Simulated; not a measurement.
# KPrBr4: from a guess to a relaxed structure, part 2 of 3

Aim: relax a trial structure of KPrBr4 and see where it ends.

DFT PBE, scalar-relativistic, plane waves, PAW; 4f electrons in the core of a trivalent norm-conserving potential.

### 3 Rough relaxation on the coarse mesh

input.yaml

```yaml
crystal:
  lattice:
    - [4.6139515, 0.0, 0.0]
    - [-2.30697575, 3.99579921, 0.0]
    - [0.0, 0.0, 10.12298464]
  atoms:
    - { symbol: K, position: [0.0, 0.0, 0.5] }
    - { symbol: Pr, position: [0.0, 0.0, 0.0] }
    - { symbol: Br, position: [0.33333333, 0.66666667, 0.75738633] }
    - { symbol: Br, position: [0.33333333, 0.66666667, 0.24261367] }
    - { symbol: Br, position: [0.66666667, 0.33333333, 0.75738633] }
    - { symbol: Br, position: [0.66666667, 0.33333333, 0.24261367] }
basis:
  ecutwfc: 660
kpoints:
  mp_grid: { grid: [6, 6, 2] }
hamiltonian:
  xc: pbe
  pseudopotentials:
    kind: paw
    paw: { Pr: "pseudopotentials/pbe/nc/lanthanide_3plus/Pr.nc.paw" }
scf:
  occupations: { method: gaussian, width: 0.1 }
  lower_state_search: "off"
output:
  forces: true
  stress: true
  eigenvalues: true
relax:
  adjacent_minimum: "off"
  f_tol: 0.04
  max_steps: 70
  cell: { stress_tol: 0.4 }
```

The run is started by

```sh
$ dft run input.yaml --threads 1 --pin off --max-ram 2560MiB --backend cpu --events-out ev --progress --plain --runs-dir out
```

Log:

```text
Warning: RAYON_NUM_THREADS=1 ignored (pool sized by the plan → 1); use --threads N
Pr: read from a norm-conserving record beside PAW files; such a site has no one-centre terms, and under a hybrid no exact exchange with its core (scaled_semilocal), whatever hamiltonian.pseudopotentials.frozen_core_exchange says
Engine: dft, aarch64-unknown-linux-gnu
Pseudopotentials: kind: paw
Pseudopotential: K, paw, valence charge 9, recommended cutoff 420 eV (normal), K.paw
Pseudopotential: Pr, nc, valence charge 11, recommended cutoff 653.07327 eV (normal), <dir>
Pseudopotential: Br, paw, valence charge 7, recommended cutoff 420 eV (normal), Br.paw
Functional definition: PBE
  parameter kappa = 0.804
  parameter beta = 0.06672455060314922
  exchange = pbe_x(kappa = kappa, mu = beta*pi^2/3)
  correlation = pbe_c(beta = beta)
Crystal: 6 atoms, lattice volume = 186.632 Å³
Basis set: ecut = 660 eV, 7231 PW (Γ), exchange–correlation on 80×80×180 points (8 copies of the dense FFT grid, shifted against one another)
Bands: 30, of which v1, the nominal top of the filled ones, is band 24 counted from 1 (23 counted from 0)
Symmetry: 24 space group operations
Space group: P6/mmm (ITA 191), of the structure as read, at distance tolerance 5.7e-5 Å
k-points: 14 of 72
Non-local potential: K, projectors of the file, l = 0: 3, l = 1: 2, l = 2: 2
Non-local potential: Pr, projectors of the file, l = 0: 2, l = 1: 2, l = 2: 2, l = 3: 1
Non-local potential: Br, projectors of the file, l = 0: 2, l = 1: 2, l = 2: 2
PAW form: soft (Blöchl's): semilocal exchange-correlation on the pseudo side does not see the compensation charge
PAW one-centre angular grid: K, 110 points (default); XC on 64 Gauss nodes
PAW one-centre angular grid: Br, 110 points (default); XC on 64 Gauss nodes
Initial density: superposition of atomic densities (chi_scale 0.1, normalization cell, long waves kept (reshape's long-wave potential 0.03 eV rms))
Initial wavefunctions: pseudopotential atomic-orbital guess
Functional: x = pbe(κ = 0.804, μ = 0.2195149727645171), c = pbe(β = 0.06672455060314922)
SCF iter   1: F=—  HF=-13680.087150 eV  |F-HF|=—  |Δ(HF+E_count)|=         —  Δρ=7.65e-2  dr2=5.44e1  ethr=3.10e-3  ⟨swp⟩=7.9  Hψ=2115  notcnv=0
preconditioner: auto → Kerker (q_TF=auto, 2.176 Å⁻¹)  [metal: Δε(μ)=0.007 eV  Ē_g=5.278 eV  σ=0.100 eV  W_gap=0.04  n_scr=36 (ndim 8)  ℏωp=14.3 eV  f_vac=0.000  D(μ)=9.12/eV (n_scr^D=80)]
SCF iter   2: F=—  HF=-13674.626546 eV  |F-HF|=—  |Δ(HF+E_count)|=    5.46e0  Δρ=1.54e-2  dr2=7.22e-1  ethr=3.10e-3  ⟨swp⟩=4.3  Hψ=1073  notcnv=0  defer=5
SCF iter   3: F=—  HF=-13674.417711 eV  |F-HF|=—  |Δ(HF+E_count)|=   2.09e-1  Δρ=9.44e-3  dr2=3.18e-1  ethr=1.50e-3  ⟨swp⟩=1.9  Hψ=687  notcnv=0  defer=7
SCF iter   4: F=—  HF=-13674.294586 eV  |F-HF|=—  |Δ(HF+E_count)|=   1.23e-1  Δρ=2.62e-3  dr2=2.78e-2  ethr=6.63e-4  ⟨swp⟩=2.3  Hψ=818  notcnv=0  defer=9
SCF iter   5: F=—  HF=-13674.293295 eV  |F-HF|=—  |Δ(HF+E_count)|=   1.29e-3  Δρ=6.46e-4  dr2=1.69e-3  ethr=5.78e-5  ⟨swp⟩=2.0  Hψ=648  notcnv=0  defer=10
SCF iter   6: F=—  HF=-13674.294147 eV  |F-HF|=—  |Δ(HF+E_count)|=   8.52e-4  Δρ=1.50e-4  dr2=5.90e-5  ethr=3.52e-6  ⟨swp⟩=2.0  Hψ=725  notcnv=0  defer=10
SCF iter   7: F=—  HF=-13674.294271 eV  |F-HF|=—  |Δ(HF+E_count)|=   1.24e-4  Δρ=4.22e-5  dr2=7.76e-6  ethr=1.23e-7  ⟨swp⟩=2.0  Hψ=656  notcnv=0  defer=11
SCF iter   8: F=—  HF=-13674.294278 eV  |F-HF|=—  |Δ(HF+E_count)|=   6.36e-6  Δρ=1.24e-5  dr2=1.80e-6  ethr=1.62e-8  ⟨swp⟩=2.2  Hψ=604  notcnv=0  defer=11
SCF iter   9: F=—  HF=-13674.294278 eV  |F-HF|=—  |Δ(HF+E_count)|=   2.50e-7  Δρ=4.21e-6  dr2=2.14e-7  ethr=3.75e-9  ⟨swp⟩=2.1  Hψ=547  notcnv=0  defer=11
SCF iter  10: F=-13674.294278 eV  HF=-13674.294278 eV  |F-HF|=9.51e-9  |Δ(HF+E_count)|=   2.29e-8  Δρ=1.61e-6  dr2=2.57e-8  ethr=2.08e-10  ⟨swp⟩=10.3  Hψ=2174  notcnv=0
SCF 1 converged in 10 iterations: F = -13674.294278 eV  dr2 = 2.57e-8
relax step   1: F+E_penalty+E_count = -13674.29427782 eV  Δ(F+E_penalty+E_count) = +0.000e0 eV  max|allowed force component| = 4.484e-1 eV/Å  Δτ_max = 0.0000 Å  P = +7.483 GPa  Ω = 186.632 Å³  (10 SCF iters, dr2 threshold 1.00e-7 eV, accepted)
Crystal: 6 atoms, lattice volume = 198.467 Å³
Basis set: ecut = 660 eV, 7607 PW (Γ), exchange–correlation on 80×80×180 points (8 copies of the dense FFT grid, shifted against one another)
Initial density: handed on by an earlier stage of this run
Initial wavefunctions: those handed on with the density
SCF iter   1: F=—  HF=-13676.845624 eV  |F-HF|=—  |Δ(HF+E_count)|=         —  Δρ=1.77e-2  dr2=3.32e0  ethr=3.10e-3  ⟨swp⟩=6.9  Hψ=2263  notcnv=0
preconditioner: auto → LDOS  [metal: Δε(μ)=0.045 eV  Ē_g=8.614 eV  σ=0.100 eV  W_gap=0.25  n_scr=36 (ndim 8)  ℏωp=15.3 eV  f_vac=0.048  D(μ)=2.08/eV (n_scr^D=4)  β→1.0]
SCF iter   2: F=—  HF=-13676.631439 eV  |F-HF|=—  |Δ(HF+E_count)|=   2.14e-1  Δρ=2.05e-2  dr2=4.66e0  ethr=3.10e-3  ⟨swp⟩=3.0  Hψ=810  notcnv=0  defer=16
SCF iter   3: F=—  HF=-13676.301200 eV  |F-HF|=—  |Δ(HF+E_count)|=   3.30e-1  Δρ=5.20e-3  dr2=1.69e-1  ethr=3.10e-3  ⟨swp⟩=3.1  Hψ=671  notcnv=0  defer=12
SCF iter   4: F=—  HF=-13676.365630 eV  |F-HF|=—  |Δ(HF+E_count)|=   6.44e-2  Δρ=9.49e-3  dr2=8.82e-1  ethr=3.52e-4  ⟨swp⟩=3.1  Hψ=902  notcnv=0  defer=11  recentre
SCF iter   5: F=—  HF=-13676.296623 eV  |F-HF|=—  |Δ(HF+E_count)|=   6.90e-2  Δρ=9.95e-4  dr2=5.40e-3  ethr=3.52e-4  ⟨swp⟩=2.3  Hψ=584  notcnv=0  defer=15
SCF iter   6: F=—  HF=-13676.298282 eV  |F-HF|=—  |Δ(HF+E_count)|=   1.66e-3  Δρ=8.30e-4  dr2=5.23e-3  ethr=1.12e-5  ⟨swp⟩=2.4  Hψ=763  notcnv=0  defer=14
SCF iter   7: F=—  HF=-13676.298300 eV  |F-HF|=—  |Δ(HF+E_count)|=   1.74e-5  Δρ=6.58e-4  dr2=3.64e-3  ethr=1.09e-5  ⟨swp⟩=1.1  Hψ=407  notcnv=0  defer=14
SCF iter   8: F=—  HF=-13676.297967 eV  |F-HF|=—  |Δ(HF+E_count)|=   3.33e-4  Δρ=7.38e-5  dr2=3.65e-5  ethr=7.59e-6  ⟨swp⟩=1.4  Hψ=411  notcnv=0  defer=14
SCF iter   9: F=—  HF=-13676.298009 eV  |F-HF|=—  |Δ(HF+E_count)|=   4.24e-5  Δρ=6.13e-5  dr2=2.95e-5  ethr=7.61e-8  ⟨swp⟩=2.8  Hψ=747  notcnv=0  defer=14
SCF iter  10: F=—  HF=-13676.298007 eV  |F-HF|=—  |Δ(HF+E_count)|=   2.10e-6  Δρ=2.67e-5  dr2=5.54e-6  ethr=6.14e-8  ⟨swp⟩=1.0  Hψ=406  notcnv=0  defer=14
SCF iter  11: F=-13676.298006 eV  HF=-13676.298007 eV  |F-HF|=3.66e-7  |Δ(HF+E_count)|=   4.09e-7  Δρ=7.29e-6  dr2=4.24e-7  ethr=1.25e-9  ⟨swp⟩=8.1  Hψ=1860  notcnv=0
SCF 2 converged in 11 iterations: F = -13676.298006 eV  dr2 = 4.24e-7
relax step   2: F+E_penalty+E_count = -13676.29800649 eV  Δ(F+E_penalty+E_count) = -2.004e0 eV  max|allowed force component| = 9.371e-1 eV/Å  Δτ_max = 0.0476 Å  P = +3.810 GPa  Ω = 198.467 Å³  energy of the carried Pulay correction = -7.354e-5 eV  (11 SCF iters, dr2 threshold 6.00e-7 eV, accepted)
Crystal: 6 atoms, lattice volume = 202.674 Å³
Basis set: ecut = 660 eV, 7803 PW (Γ), exchange–correlation on 80×80×180 points (8 copies of the dense FFT grid, shifted against one another)
iter 1 solved again at ethr=1.39e-3 eV; its pass at ethr=3.10e-3 eV (dr2=6.66e-1 eV) is discarded
SCF iter   1: F=—  HF=-13678.365830 eV  |F-HF|=—  |Δ(HF+E_count)|=         —  Δρ=8.42e-3  dr2=6.63e-1  ethr=1.39e-3  ⟨swp⟩=1.0  Hψ=2530  notcnv=0
preconditioner: auto → Resta (q_TF=auto, 2.146 Å⁻¹)  ε∞=4.0  [insulator: Δε(μ)=0.316 eV  Ē_g=9.340 eV  σ=0.100 eV  W_gap=0.97  n_scr=36 (ndim 8)  ℏωp=16.1 eV  f_vac=0.062  D(μ)=0.05/eV (n_scr^D=0)  ε∞_Penn≈4.0]
SCF iter   2: F=—  HF=-13678.248610 eV  |F-HF|=—  |Δ(HF+E_count)|=   1.17e-1  Δρ=3.04e-3  dr2=1.75e-2  ethr=1.38e-3  ⟨swp⟩=3.1  Hψ=710  notcnv=0  defer=1
preconditioner: auto → LDOS  [insulator: Δε(μ)=0.106 eV  Ē_g=8.971 eV  σ=0.100 eV  W_gap=0.52  n_scr=36 (ndim 8)  ℏωp=16.1 eV  f_vac=0.062  D(μ)=1.55/eV (n_scr^D=2)  ε∞_Penn≈4.2  β→1.0]
SCF iter   3: F=—  HF=-13678.251474 eV  |F-HF|=—  |Δ(HF+E_count)|=   2.86e-3  Δρ=1.21e-3  dr2=7.58e-3  ethr=3.64e-5  ⟨swp⟩=2.0  Hψ=645  notcnv=0  defer=1
SCF iter   4: F=—  HF=-13678.251635 eV  |F-HF|=—  |Δ(HF+E_count)|=   1.61e-4  Δρ=2.36e-4  dr2=1.07e-4  ethr=1.58e-5  ⟨swp⟩=2.4  Hψ=673  notcnv=0  defer=1
SCF iter   5: F=—  HF=-13678.251730 eV  |F-HF|=—  |Δ(HF+E_count)|=   9.53e-5  Δρ=9.47e-5  dr2=5.30e-5  ethr=2.24e-7  ⟨swp⟩=2.0  Hψ=736  notcnv=0  defer=1
SCF iter   6: F=—  HF=-13678.251722 eV  |F-HF|=—  |Δ(HF+E_count)|=   8.11e-6  Δρ=3.65e-5  dr2=6.19e-6  ethr=1.10e-7  ⟨swp⟩=2.0  Hψ=589  notcnv=0  defer=1
SCF iter   7: F=-13678.251722 eV  HF=-13678.251722 eV  |F-HF|=4.26e-8  |Δ(HF+E_count)|=   5.80e-7  Δρ=8.88e-6  dr2=1.28e-7  ethr=1.25e-9  ⟨swp⟩=5.1  Hψ=2187  notcnv=0
SCF 3 converged in 7 iterations: F = -13678.251722 eV  dr2 = 1.28e-7
relax step   3: F+E_penalty+E_count = -13678.25172235 eV  Δ(F+E_penalty+E_count) = -1.954e0 eV  max|allowed force component| = 9.871e-1 eV/Å  Δτ_max = 0.1101 Å  P = +1.774 GPa  Ω = 202.674 Å³  energy of the carried Pulay correction = -9.861e-5 eV  (7 SCF iters, dr2 threshold 6.00e-7 eV, accepted)
[... 12 lines left out ...]
relax step   4: F+E_penalty+E_count = -13679.53757947 eV  Δ(F+E_penalty+E_count) = -1.286e0 eV  max|allowed force component| = 6.326e-1 eV/Å  Δτ_max = 0.1129 Å  P = +0.358 GPa  Ω = 203.138 Å³  energy of the carried Pulay correction = -1.013e-4 eV  (7 SCF iters, dr2 threshold 6.00e-7 eV, accepted)
[... 11 lines left out ...]
relax step   5: F+E_penalty+E_count = -13680.03425178 eV  Δ(F+E_penalty+E_count) = -4.967e-1 eV  max|allowed force component| = 9.097e-2 eV/Å  Δτ_max = 0.0944 Å  P = -0.048 GPa  Ω = 199.985 Å³  energy of the carried Pulay correction = -8.265e-5 eV  (6 SCF iters, dr2 threshold 6.00e-7 eV, accepted)
[... 11 lines left out ...]
relax step   6: F+E_penalty+E_count = -13680.05275905 eV  Δ(F+E_penalty+E_count) = -1.851e-2 eV  max|allowed force component| = 8.234e-2 eV/Å  Δτ_max = 0.0100 Å  P = +0.016 GPa  Ω = 197.836 Å³  energy of the carried Pulay correction = -6.973e-5 eV  (6 SCF iters, dr2 threshold 6.00e-7 eV, accepted)
[... 10 lines left out ...]
relax step   7: F+E_penalty+E_count = -13680.05646469 eV  Δ(F+E_penalty+E_count) = -3.706e-3 eV  max|allowed force component| = 2.763e-2 eV/Å  Δτ_max = 0.0222 Å  P = +0.004 GPa  Ω = 196.753 Å³  energy of the carried Pulay correction = -6.317e-5 eV  (5 SCF iters, dr2 threshold 4.24e-7 eV, accepted)
Basis set: ecut = 660 eV, 7569 PW (Γ), exchange–correlation on 90×90×144 points (8 copies of the dense FFT grid, shifted against one another)
Initial wavefunctions: pseudopotential atomic-orbital guess (no wavefunctions were taken with the density)
iter 1 solved again at ethr=2.65e-7 eV; its pass at ethr=3.10e-3 eV (dr2=1.27e-4 eV) is discarded
SCF iter   1: F=—  HF=-13680.062113 eV  |F-HF|=—  |Δ(HF+E_count)|=         —  Δρ=2.20e-4  dr2=8.80e-6  ethr=2.65e-7  ⟨swp⟩=4.2  Hψ=3313  notcnv=0
preconditioner: auto → Resta (q_TF=auto, 2.157 Å⁻¹)  ε∞=4.1  [insulator: Δε(μ)=0.588 eV  Ē_g=9.218 eV  σ=0.100 eV  W_gap=1.00  n_scr=34 (ndim 8)  ℏωp=16.3 eV  f_vac=0.057  D(μ)=0.00/eV (n_scr^D=0)  ε∞_Penn≈4.1]
SCF iter   2: F=—  HF=-13680.062145 eV  |F-HF|=—  |Δ(HF+E_count)|=   3.20e-5  Δρ=1.15e-4  dr2=2.30e-6  ethr=1.83e-8  ⟨swp⟩=2.1  Hψ=532  notcnv=0
SCF iter   3: F=—  HF=-13680.062138 eV  |F-HF|=—  |Δ(HF+E_count)|=   7.45e-6  Δρ=3.51e-6  dr2=2.18e-8  ethr=4.80e-9  ⟨swp⟩=2.1  Hψ=734  notcnv=0
SCF iter   4: F=-13680.062138 eV  HF=-13680.062138 eV  |F-HF|=4.66e-10  |Δ(HF+E_count)|=   2.93e-9  Δρ=1.37e-6  dr2=2.94e-9  ethr=8.00e-12  ⟨swp⟩=7.3  Hψ=2122  notcnv=0
SCF 8 converged in 4 iterations: F = -13680.062138 eV  dr2 = 2.94e-9
relax step   8: F+E_penalty+E_count = -13680.06213765 eV  Δ(F+E_penalty+E_count) = -5.673e-3 eV  max|allowed force component| = 2.751e-2 eV/Å  Δτ_max = 0.0000 Å  P = +0.058 GPa  Ω = 196.753 Å³  stress off target by 1.00e-1 GPa  SCF on the basis re-selected at this cell (its energy is not comparable with the rows above)  (4 SCF iters)
basis re-selected at this cell: Δ(F+E_penalty+E_count) = -5.673e-3 eV, ΔP = +0.055 GPa vs the last step (what re-selecting the basis moved, of the pressure what is left beyond the Pulay correction that the steps carried, after the strain that the cell walked since its last selection, with what the two solves' SCF thresholds leave and, on support functions, any second-order correction that the steps lacked; it is no measure of the basis error at this ecutwfc). The dense FFT grid was sized anew with the basis: this SCF ran on 45×45×72 points, the steps before it on 40×40×90, so part of this shift can come from that change (see relax.cell in the input reference). This SCF's stress stands 1.00e-1 GPa from its target on what of the cell is left free (relax.cell.stress_tol is 4.00e-1 GPa) and its largest allowed force component is 2.75e-2 eV/Å (relax.f_tol is 4.00e-2 eV/Å): within both
SCF converged after 4 iterations
Free energy (F): -13680.062138 eV
Harris-Foulkes:  -13680.062138 eV  (|F-HF|=4.66e-10)
Internal energy: -13680.062137 eV  (E = F + TS)
E sigma→0 (E₀):  -13680.062137 eV
Entropy (-TS):   -0.000001 eV (-0.000 meV/atom)
Fermi energy:    5.710335 eV
--- Per-component energies (eV) ---
  E_band       = -269.629645
  E_kinetic    = 1015.938541
  E_local      = -2008.968750  (includes V_loc(G=0)·N_el)
  E_nonlocal   = 356.679640
  E_hartree    = 597.041379
  E_xc         = -1424.972471
  E_vxc        = -751.648864  (∫ρ·V_xc dr)
  E_paw        = -9768.919024  (= ΣΔE_a)
  E_vpaw       = -75.712841  (= ΣTr[D̂ρ^β])
  E_aug_tail   = -0.000001  (compensation charges beyond the density's cutoff)
  E_ewald      = -2446.861451
  E_smearing   = -0.000001  (= −TS)
  E_closure    = 0.000000  (closes the sum)
  Σ components = -13680.062138   (vs F -13680.062138, Δ=0.00e0)
--- Forces (eV/Å), atoms counted from 1 ---
  atom   1  K      0.00000000     0.00000000     0.00000000
  atom   2  Pr     0.00000000     0.00000000     0.00000000
  atom   3  Br    -0.00000000     0.00000000    -0.02750584
  atom   4  Br     0.00000000     0.00000000     0.02750584
  atom   5  Br    -0.00000000    -0.00000000    -0.02750584
  atom   6  Br     0.00000000    -0.00000000     0.02750584
  max |Σ_I F_I| component: 1.11e-16 eV/Å
--- Stress (GPa, compression-positive) ---
        0.100387      -0.000000       0.000000
       -0.000000       0.100387       0.000000
        0.000000       0.000000      -0.025315
  P = ⅓ Tr σ = 0.0585 GPa (0.585 kbar)
--- Band table (eV; the first three rows and the last of 14) ---
  k-point 0: bands = ["-33.0247", "-25.6121", "-14.9017", "-14.6698", "-14.6698", "-10.0121", "-9.6989", "-9.0989", "-9.0392", "-9.0392", "-8.4322", "-8.1726", "0.7322", "0.9302", "0.9302", "1.5870", "1.5870", "2.9099", "3.0878", "3.3460", "3.3460", "3.7539", "3.7539", "4.5555", "6.0290", "7.2410", "7.2410", "7.4309", "8.0028", "8.0028"]
  k-point 1: bands = ["-33.0247", "-25.6122", "-14.9010", "-14.6698", "-14.6698", "-10.0264", "-9.6704", "-9.1188", "-9.0392", "-9.0392", "-8.4237", "-8.1822", "0.9565", "0.9565", "0.9879", "1.5482", "1.5482", "2.5488", "3.0462", "3.3669", "3.3669", "3.7354", "3.7354", "4.3438", "6.3230", "7.3239", "7.3239", "7.9913", "7.9913", "8.4295"]
  k-point 2: bands = ["-33.0246", "-25.6120", "-14.8985", "-14.6799", "-14.6712", "-9.9224", "-9.6310", "-9.1035", "-9.0400", "-9.0378", "-8.5488", "-8.2827", "0.8679", "0.9028", "1.1277", "1.3537", "1.5779", "2.6981", "3.1232", "3.3821", "3.7045", "3.7670", "3.8674", "4.4494", "6.2717", "7.3820", "7.4024", "7.4611", "7.8896", "7.9059"]
  k-point 13: bands = ["-33.0241", "-25.6117", "-14.8865", "-14.6950", "-14.6950", "-9.2520", "-9.2520", "-9.1540", "-9.1540", "-9.1515", "-8.9216", "-8.9216", "0.2820", "0.8429", "1.9523", "1.9523", "2.5972", "2.5972", "2.6398", "2.6398", "3.3472", "3.3472", "5.1655", "5.4022", "6.2610", "7.3825", "7.3825", "7.6881", "7.6881", "8.5880"]
--- Relaxed structure (7 steps of the walk, 7 accepted, 1 SCFs on fresh bases) ---
  F+E_penalty+E_count = -13680.06213765 eV   max|allowed force component| = 2.751e-2 eV/Å   (the final SCF, on the basis selected at the relaxed cell)
  cell:  # Å, volume = 196.7526 Å³
    - [5.2960202042631535, -4.146552385293178e-34, 0.0]
    - [-2.6480101021315767, 4.586488035847543, 0.0]
    - [0.0, 0.0, 8.100101711186669]
  atoms:
    - { symbol: K, position: [2.780399804293535e-35, 1.7909309888196268e-34, 0.5000000000000001] }
    - { symbol: Pr, position: [-3.650848132002253e-35, -4.3450107040980777e-35, 2.284864313135758e-19] }
    - { symbol: Br, position: [0.3333333333333334, 0.6666666666666669, 0.7922350032611387] }
    - { symbol: Br, position: [0.3333333333333334, 0.6666666666666669, 0.20776499673886134] }
    - { symbol: Br, position: [0.6666666666666666, 0.3333333333333334, 0.7922350032611387] }
    - { symbol: Br, position: [0.6666666666666666, 0.3333333333333334, 0.20776499673886134] }
```

Run time: 69 s. Hardware: 1 thread of Arm Neoverse V2, shared host; peak memory 0.53 GiB.

Step by step:

| step | E - E(step 1) (eV/cell) | largest force component (eV/Å) | pressure (GPa) | volume (Å³) |
| --- | --- | --- | --- | --- |
| 1 | 0.0000 | 0.4484 | 7.48 | 186.63 |
| 2 | -2.0037 | 0.9371 | 3.81 | 198.47 |
| 3 | -3.9574 | 0.9871 | 1.77 | 202.67 |
| 4 | -5.2433 | 0.6326 | 0.36 | 203.14 |
| 5 | -5.7400 | 0.0910 | -0.05 | 199.99 |
| 6 | -5.7585 | 0.0823 | 0.02 | 197.84 |
| 7 | -5.7622 | 0.0276 | 0.00 | 196.75 |
| 8 | -5.7679 | 0.0275 | 0.06 | 196.75 |

Step 1 is the start. Step 8 repeats the geometry before it on a plane-wave basis chosen anew for that cell, so its energy need not be comparable with the rows above.

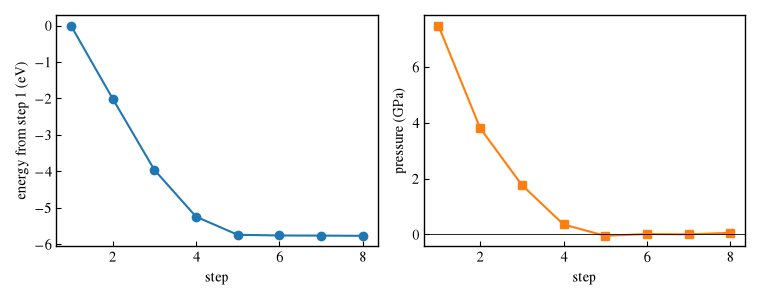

Energy and pressure along the relaxation.

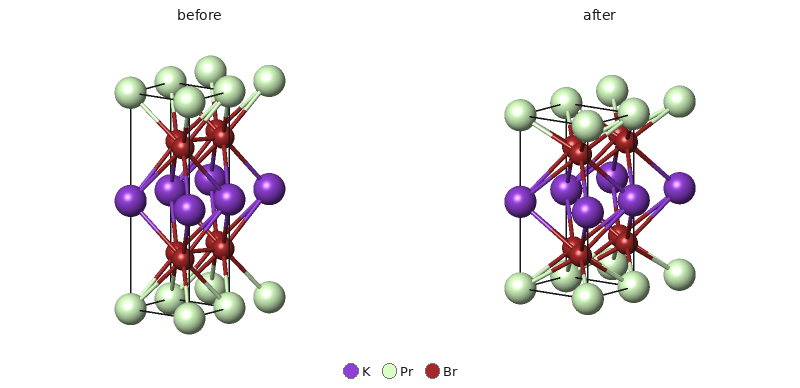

The structure before (left) and after (right) the relaxation, drawn at the same scale.

|  | before | after | change |
| --- | --- | --- | --- |
| a (Å) | 4.614 | 5.296 | +14.8 % |
| b (Å) | 4.614 | 5.296 | +14.8 % |
| c (Å) | 10.123 | 8.100 | -20.0 % |
| volume (Å³/atom) | 31.11 | 32.79 | +5.4 % |
| shortest distance (Å) | 2.664 | 3.058 | +14.8 % |
| space group (0.01 Å) | P6/mmm | P6/mmm | same |

The run keeps the 24 symmetry operations of the start, so it could not have lowered the symmetry.

[end of part 2 of 3]
